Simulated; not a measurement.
# CH4ClFGeS: inputs that go wrong

2 inputs were typed for CH4ClFGeS. Each is run as it stands; the log then has to tell whether the result can be used.

Computed with an electronic-structure code, Gaussian basis. Level: the settings change from run to run.

### Step 1. The relaxed structure

An earlier PBE0-D4 in a triple-zeta def2 set relaxation fixed the geometry.

SMILES `C[S][GeH]([F])[Cl]`, 9 atoms, charge 0, spin multiplicity 1.

Atoms are counted from 1 here; the program's logs count them from 0.

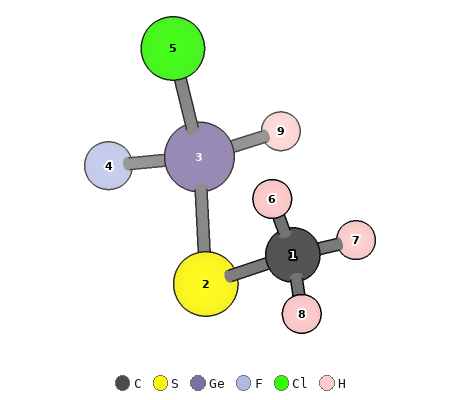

The structure; carbon dark grey, sulfur yellow, germanium purple, fluorine light blue, chlorine green, hydrogen pink; atoms are numbered from 1 in the order of the file.

Geometry (Å):

```xyz
9
charge 0, multiplicity 1
C     0.30608    0.96069    1.21104
S     0.84379   -0.73400    0.83175
Ge   -0.08894   -0.93541   -1.13329
F     0.11894   -2.58880   -1.58262
Cl   -2.19805   -0.57385   -1.02430
H    -0.78053    1.02827    1.23865
H     0.71476    1.68161    0.50339
H     0.70173    1.18151    2.20189
H     0.47081   -0.06633   -2.26361
```

### Step 2. Try 1

The input, in.yaml:

```yaml
crystal:
  periodic: [false, false, false]
  atoms:
    - {symbol: C, position_ang: [0.342808, 1.075974, 1.356362]}
    - {symbol: S, position_ang: [0.945048, -0.822077, 0.931560]}
    - {symbol: Ge, position_ang: [-0.099615, -1.047654, -1.269286]}
    - {symbol: F, position_ang: [0.133213, -2.899451, -1.772537]}
    - {symbol: Cl, position_ang: [-2.461813, -0.642715, -1.147218]}
    - {symbol: H, position_ang: [-0.874192, 1.151666, 1.387284]}
    - {symbol: H, position_ang: [0.800534, 1.883399, 0.563802]}
    - {symbol: H, position_ang: [0.785938, 1.323292, 2.466120]}
    - {symbol: H, position_ang: [0.527310, -0.074290, -2.535238]}
basis:
  gaussian: {orbitals: x2c-TZVPPall, nuclear_model: gaussian}
magnetization: {spin_polarized: true, initial_magnetization: 6}
hamiltonian: {xc: {name: revPBE}, dispersion: d3bj}
scf: {lower_state_search: full}
```

Command:

```bash
$ dft run in.yaml --threads 4 --pin off --events-out ev --progress --plain --max-ram 10444MiB
```

The log of the run, shortened:

```text
Functional definition: revPBE
  name "revPBE"
  cite "Zhang & Yang, Phys. Rev. Lett. 80, 890 (1998) doi:10.1103/PhysRevLett.80.890"
  cite "Perdew, Burke & Ernzerhof, Phys. Rev. Lett. 77, 3865 (1996) doi:10.1103/PhysRevLett.77.3865"
[...]
1541 factors; their error is unknown
[...]
mean field -84340.84269192 eV, -3099.4688006516 hartree, gradient 3.0e-6 eV, S^2 12.007190; 17 other end points of the search recorded, 0 dependent functions left out
reference -84340.84275219 eV, -3099.4688028667 hartree; 45, 39 occupied and 205, 211 virtual orbitals, 1541 factors
Total energy: -84341.33437258 eV, -3099.4868695826 hartree
Relativity: scalar
```

Wall time 68 s (4 threads of Arm Neoverse V2, shared host); peak memory 0.94 GiB.

Diagnosis: It ended without an error, which proves nothing about the input. The spin is set far too high for this molecule. Its coordinates are also moved off the relaxed structure (shortest distance 1.22 Å, against 1.09 Å), and have to be restored too. It asks for 6 unpaired electrons; the ground state has 0. Its energy belongs to an excited spin state, not the ground state. Fix: set initial_magnetization back to that of the ground state.

### Step 3. Try 2

The input, in.yaml:

```yaml
crystal:
  periodic: [false, false, false]
  atoms:
    - {symbol: C, position_ang: [0.263949, 0.941762, 1.114947]}
    - {symbol: S, position_ang: [0.692426, -0.738942, 0.826743]}
    - {symbol: Ge, position_ang: [-0.281769, -0.953903, -0.950115]}
    - {symbol: F, position_ang: [0.157191, -2.593301, -1.641620]}
    - {symbol: Cl, position_ang: [-2.368568, -0.510418, -0.962307]}
    - {symbol: H, position_ang: [-0.850339, 1.017456, 1.255922]}
    - {symbol: H, position_ang: [0.683684, 1.614336, 0.640898]}
    - {symbol: H, position_ang: [0.808936, 1.264106, 2.198059]}
    - {symbol: H, position_ang: [0.431977, 0.046099, -2.323845]}
basis:
  gaussian: {orbitals: def2-SVP, final_grid: {core_spheres: 5, valence_spheres: 4, degree: 11}}
total_charge: 1
magnetization: {spin_polarized: true, initial_magnetization: 1}
hamiltonian: {xc: {name: wB97X}}
scf: {lower_state_search: full}
relax: {f_tol: 0.001, max_steps: 3}
output: {forces: true}
```

Same command.

The log of the run:

```text
Functional definition: wB97X
  name "wB97X"
  cite "Chai & Head-Gordon, J. Chem. Phys. 128, 084106 (2008) doi:10.1063/1.2834918"
  cite "Becke, J. Chem. Phys. 107, 8554 (1997) doi:10.1063/1.475007"
  parameter omega = 0.3/bohr
  parameter cx = 0.157706
  parameter cx1 = 0.726479
  parameter cx2 = 1.04760
  parameter cx3 = -5.70635
  parameter cx4 = 13.2794
  parameter css1 = -4.33879
  parameter css2 = 18.2308
  parameter css3 = -31.7430
  parameter css4 = 17.2901
  parameter cos1 = 2.37031
  parameter cos2 = -11.3995
  parameter cos3 = 6.58405
  parameter cos4 = -3.78132
  # The coefficients of nought are those of the uniform gas.
  exchange = spin_sum(e_x_unif_sr(omega)*poly(b97_u_x, 1 - cx, cx1, cx2, cx3, cx4)) + cx*exact_x_sr(omega)
      + exact_x_lr(omega)
  correlation = spin_sum(e_c_pw_same_spin*poly(b97_u_same, 1, css1, css2, css3, css4))
      + integral(e_c_pw_opposite_spin*poly(b97_u_opposite, 1, cos1, cos2, cos3, cos4))
1198 factors; integrals over basis functions are off by at most 3.4e-4 eV
344 factors; integrals over basis functions are off by at most 5.6e-7 eV
mean field evaluation 1: about -83661.0762 eV, gradient 4.3e1 eV
mean field evaluation 2: about -83661.1021 eV, gradient 4.3e1 eV
mean field evaluation 4: about -83667.6219 eV, gradient 1.3e1 eV
mean field evaluation 8: about -83668.4590 eV, gradient 3.5e-1 eV
mean field evaluation 16: about -83668.4824 eV, gradient 2.6e-2 eV
mean field evaluation 32: about -83668.4824 eV, gradient 4.2e-5 eV
mean field evaluation 64: about -83668.4824 eV, gradient 1.4e-3 eV
mean field evaluation 96: about -83668.4824 eV, gradient 1.4e-3 eV
mean field evaluation 128: about -83668.4824 eV, gradient 1.7e-4 eV
mean field -83668.48242064 eV, -3074.7600164240 hartree, gradient 1.7e-5 eV, S^2 0.763766; 5 other end points of the search recorded, 0 dependent functions left out
the calculation of the forces begins
reference -83668.48239531 eV, -3074.7600154934 hartree; 42, 41 occupied and 74, 75 virtual orbitals, 1198 factors
relax step   1: F+E_penalty+E_count = -83668.48242064 eV  Δ(F+E_penalty+E_count) = +0.000e0 eV  max|allowed force component| = 1.013e1 eV/Å  Δτ_max = 0.0000 Å  (163 SCF iters, accepted)
these checks for a lower state are left out or cut short: starts, cluster_reference, orbital_swaps, neighbouring_geometries, increment
1198 factors; integrals over basis functions are off by at most 5.1e-4 eV
344 factors; integrals over basis functions are off by at most 4.4e-7 eV
mean field -83671.21394799 eV, -3074.8603982027 hartree, gradient 1.8e-5 eV, S^2 0.754064; 0 other end points of the search recorded, 0 dependent functions left out
the calculation of the forces begins
reference -83671.21392133 eV, -3074.8603972232 hartree; 42, 41 occupied and 74, 75 virtual orbitals, 1198 factors
relax step   2: F+E_penalty+E_count = -83671.21394799 eV  Δ(F+E_penalty+E_count) = -2.732e0 eV  max|allowed force component| = 3.408e0 eV/Å  Δτ_max = 0.1948 Å  (61 SCF iters, accepted)
these checks for a lower state are left out or cut short: starts, cluster_reference, orbital_swaps, neighbouring_geometries, increment
1198 factors; integrals over basis functions are off by at most 7.6e-4 eV
344 factors; integrals over basis functions are off by at most 4.2e-7 eV
mean field -83671.62005211 eV, -3074.8753222538 hartree, gradient 7.6e-5 eV, S^2 0.754174; 0 other end points of the search recorded, 0 dependent functions left out
the calculation of the forces begins
reference -83671.62002699 eV, -3074.8753213307 hartree; 42, 41 occupied and 74, 75 virtual orbitals, 1198 factors
relax step   3: F+E_penalty+E_count = -83671.62005211 eV  Δ(F+E_penalty+E_count) = -4.061e-1 eV  max|allowed force component| = 1.960e0 eV/Å  Δτ_max = 0.1905 Å  (55 SCF iters, accepted)
Error: geometry relaxation did not converge after 3 steps: max|allowed force component| = 1.96e0 eV/Å (threshold 1.0e-3). Raise `relax.max_steps` over both its present limit and 3, loosen `relax.f_tol`, or start from a geometry closer to equilibrium. Where this run's directory can be resumed (`checkpoint.write`), a resume goes on for up to `relax.max_steps` more
```

Wall time 16 s (4 threads of Arm Neoverse V2, shared host); peak memory 0.56 GiB.

What is wrong: It stopped unconverged. The relaxation is allowed too few steps for its threshold. The start was also shaken off the relaxed geometry, so there is far to go. It also asks for charge 1 and multiplicity 2, another species or state than the molecule above. Cure: raise relax.max_steps, and set charge and spin to those of the species named.

### Step 4. How the tries ended

```
try                level          ended                                                      cause  time
  1  revPBE/x2c-TZVPPall      converged             the spin is set far too high for this molecule  68 s
  2       wB97X/def2-SVP  not converged  the relaxation is allowed too few steps for its threshold  16 s
```

**Reading.** 1 converged, 1 not converged. The dangerous case is the input that converges on a wrong geometry, charge, spin, basis or grid: often only a look at the input shows it.
